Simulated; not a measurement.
# BN (P6_3mc): cell relaxations under several functionals, by script

Wanted for BN (P6_3mc): cell relaxations under several functionals.

The COD entry's cell or inner coordinates are ideal or old and differ from later refinements, so a difference from it is no clean test against experiment.

Program: an electronic-structure code through its Python package. The levels of theory stand in the script. These are calculated values, not measurements.

## Step 1: The structure

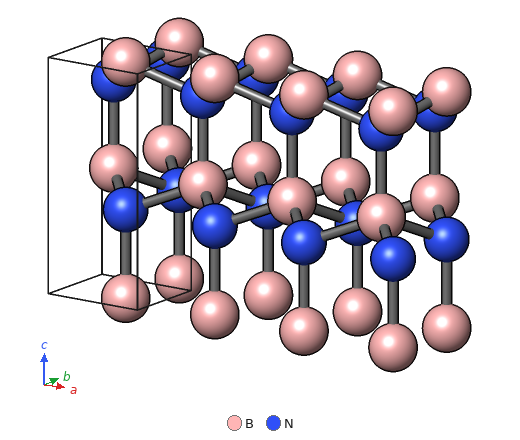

The structure that the script starts from, seen slightly off an axis (boron pink, nitrogen blue). 4×2×1 cells are drawn. Atoms on cell faces are repeated.

No structure file is read: the coordinates are typed or built in the script.

## Step 2: Script

File lattice_bn.py:

```python
"""How the lattice of BN depends on the functional."""

import logging
import sys

import dft
import numpy as np

logging.basicConfig(stream=sys.stdout, format="%(levelname)s:%(name)s:%(message)s")
log = logging.getLogger("run")
log.setLevel(logging.INFO)

def edges_and_angles(cell):
    cell = np.asarray(cell)
    a, b, c = np.linalg.norm(cell, axis=1)
    cosines = cell[1] @ cell[2] / (b * c), cell[0] @ cell[2] / (a * c), cell[0] @ cell[1] / (a * b)
    return (a, b, c, *np.degrees(np.arccos(cosines)))


def main() -> None:
    crystal = (
        dft.Lattice.of((2.536, 0.0, 0.0), (-1.268, 2.19624, 0.0), (0.0, 0.0, 4.199))
        .atom("B", (2 / 3, 1 / 3, 0.0))
        .atom("B", (1 / 3, 2 / 3, 0.5))
        .atom("N", (2 / 3, 1 / 3, 0.375))
        .atom("N", (1 / 3, 2 / 3, 0.875))
    )

    calculation = (
        crystal.calculation()
        .kpoints(12, 12, 6)
        .basis(420)  # cutoff of the orbital basis
        .occupations("Fixed")
        .relax(cell=True, force_tolerance=0.02)
    )

    levels = [("revpbe", "d3bj"), ("pbe", "none"), ("pbesol", "none"), ("r2scan", "rvv10")]
    log.info("level            a       b       c    alpha   beta  gamma  V/atom  steps")
    for name, dispersion in levels:
        seen = []
        run = calculation.functional(name, dispersion=dispersion).session().plan()
        done = run.execute(on_event=lambda e: seen.append(e) if e["event"] == "relax_step" else None)
        cell = done.lattice.cell_ang
        label = name if dispersion == "none" else f"{name}+{dispersion}"
        print("{:13s} {:7.4f} {:7.4f} {:7.4f} {:6.2f} {:6.2f} {:6.2f}".format(label, *edges_and_angles(cell)), f"{abs(np.linalg.det(cell)) / len(done.lattice.sites):7.3f} {len(seen):5d}")


if __name__ == "__main__":
    main()
```

## Step 3: The run

Run with:

```console
> python lattice_bn.py
```

Output:

```text
INFO:run:level            a       b       c    alpha   beta  gamma  V/atom  steps
revpbe+d3bj    2.5382  2.5382  4.1976  90.00  90.00 120.00   5.855     7
pbe            2.5545  2.5545  4.2245  90.00  90.00 120.00   5.969     7
pbesol         2.5410  2.5410  4.2033  90.00  90.00 120.00   5.876     8
DeckWarning: basis.ecutwfc = 420 eV is below the records' recommended 500 eV, and the density's cutoff is lower with it unless basis.ecutrho_ratio is high enough to keep the records' density cutoff: compare with a run at a higher cutoff
r2scan+rvv10   2.5418  2.5418  4.2047  90.00  90.00 120.00   5.882     8
```

(Warnings from the package without file and line.)

Run time: 33 s. Hardware: 1 thread of Intel Xeon 6975P-C (Granite Rapids), shared host; peak memory 0.56 GiB.

## Step 4: The runs side by side

From the records of these 4 runs:

```csv
run,functional,dispersion,energy (eV/atom),final volume (Å³/atom),gap on the mesh (eV),SCF cycles in all,CPU time (s)
1,revpbe,d3bj,-272.4546,5.85,5.24,27,5.2
2,pbe,none,-271.1207,5.97,5.23,29,5.5
3,pbesol,none,-266.9013,5.88,4.96,31,6.3
4,r2scan,rvv10,-271.8406,5.88,5.69,32,15
```

Totals under unlike functionals or potentials can't be compared directly.

## Step 5: Path of the relaxation of run 1

Step by step:

| step | E - E(step 1) (eV/cell) | largest force component (eV/Å) | pressure (GPa) | volume (Å³) |
| --- | --- | --- | --- | --- |
| 1 | 0.0000 | 0.0557 | 0.56 | 23.39 |
| 2 | 0.0000 | 0.0450 | 0.24 | 23.41 |
| 3 | 0.0000 | 0.0092 | -0.10 | 23.43 |
| 4 | -0.0001 | 0.0011 | 0.00 | 23.42 |
| 5 | -0.0002 | 0.0012 | 0.01 | 23.42 |
| 6 | -0.0002 | 0.0002 | 0.00 | 23.42 |
| 7 | -0.0002 | 0.0001 | 0.00 | 23.42 |

Step 1 is the start. Steps 5, 7 each repeat the geometry before them on a plane-wave basis chosen anew, so the energy can jump there without any move.

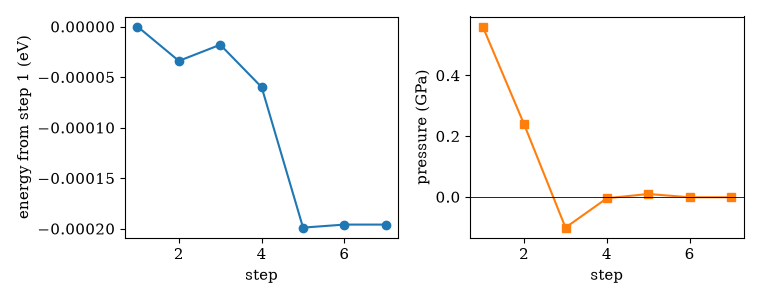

Energy and pressure along the relaxation.

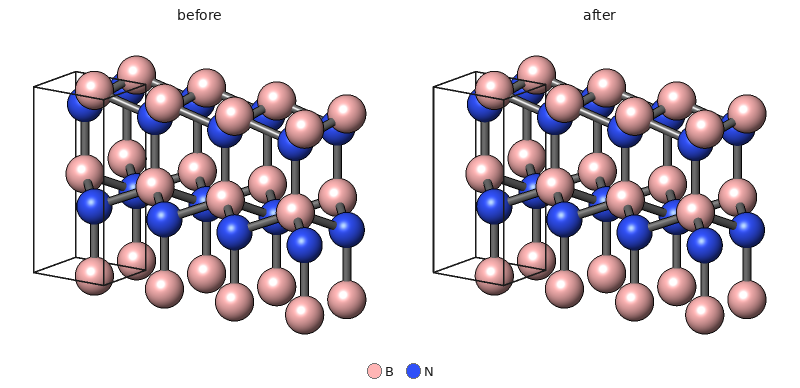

The structure before (left) and after (right) the relaxation, drawn at the same scale. The change is too small to see at this scale.

|  | before | after | change |
| --- | --- | --- | --- |
| a (Å) | 2.536 | 2.538 | +0.1 % |
| b (Å) | 2.536 | 2.538 | +0.1 % |
| c (Å) | 4.199 | 4.198 | 0.0 % |
| volume (Å³/atom) | 5.85 | 5.85 | +0.1 % |
| shortest distance (Å) | 1.555 | 1.557 | +0.1 % |
| space group (0.01 Å) | P6_3mc | P6_3mc | same |

The run keeps the 12 symmetry operations of the start, so it could not have lowered the symmetry.

## Step 6: The relaxation of run 4, step by step

Relaxation path:

| step | E - E(step 1) (eV/cell) | largest force component (eV/Å) | pressure (GPa) | volume (Å³) |
| --- | --- | --- | --- | --- |
| 1 | 0.0000 | 0.0504 | 2.39 | 23.39 |
| 2 | -0.0005 | 0.0373 | 0.95 | 23.47 |
| 3 | -0.0004 | 0.0134 | -0.03 | 23.53 |
| 4 | -0.0005 | 0.0007 | 0.02 | 23.52 |
| 5 | -0.0005 | 0.0045 | 0.00 | 23.52 |
| 6 | -0.0012 | 0.0044 | 0.05 | 23.52 |
| 7 | -0.0011 | 0.0000 | 0.00 | 23.53 |
| 8 | -0.0011 | 0.0000 | 0.00 | 23.53 |

Step 1 is the start. Steps 6, 8 each repeat the geometry before them on a plane-wave basis chosen anew, so the energy can jump there without any move. The cutoff lies under the recommended one, as the log warns, so the cell and pressures carry a basis error.

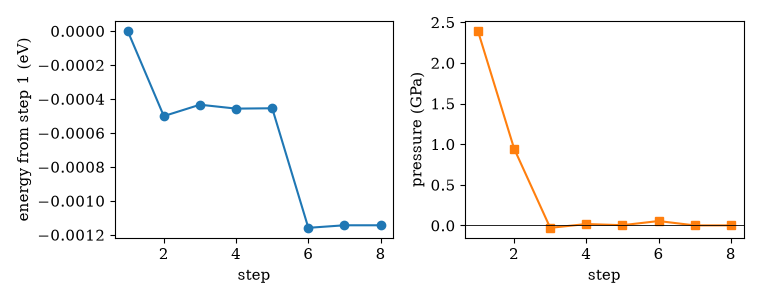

Energy and pressure along the relaxation.

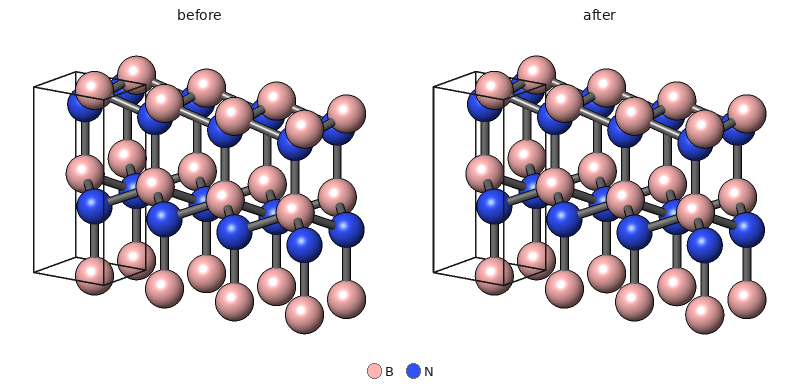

The structure before (left) and after (right) the relaxation, drawn at the same scale. The change is too small to see at this scale.

|  | before | after | change |
| --- | --- | --- | --- |
| a (Å) | 2.536 | 2.542 | +0.2 % |
| b (Å) | 2.536 | 2.542 | +0.2 % |
| c (Å) | 4.199 | 4.205 | +0.1 % |
| volume (Å³/atom) | 5.85 | 5.88 | +0.6 % |
| shortest distance (Å) | 1.555 | 1.559 | +0.3 % |
| space group (0.01 Å) | P6_3mc | P6_3mc | same |

The run keeps the 12 symmetry operations of the start, so it could not have lowered the symmetry.

## Step 7: Outcome

| quantity | value |
| --- | --- |
| runs compared | 4 |
| BN (run 1): relaxed volume, space group | 5.85 Å³/atom, P6_3mc |
| BN (run 2): relaxed volume, space group | 5.97 Å³/atom, P6_3mc |
| BN (run 3): relaxed volume, space group | 5.88 Å³/atom, P6_3mc |
| BN (run 4): relaxed volume, space group | 5.88 Å³/atom, P6_3mc |

In words: Run 4 has a cutoff under the recommended one, so what rests on it isn't a property of the system. From smallest to largest: revPBE+D3BJ (5.85 Å³ an atom, +0.1 % against the start), PBEsol (5.88 Å³ an atom, +0.5 % against the start), r2SCAN+RVV10 (5.88 Å³ an atom, +0.6 % against the start) and PBE (5.97 Å³ an atom, +2.1 % against the start). The spread is 1.9 % in volume. In run 1, the volume grew by 0.1 % over 4 moves, and the space group stayed P6_3mc. Caveats:
- The cutoff lies under the one recommended for these potentials in some of the runs.
- Of the deposited cell: the entry's cell lengths or inner coordinates differ somewhat from later room-temperature determinations.
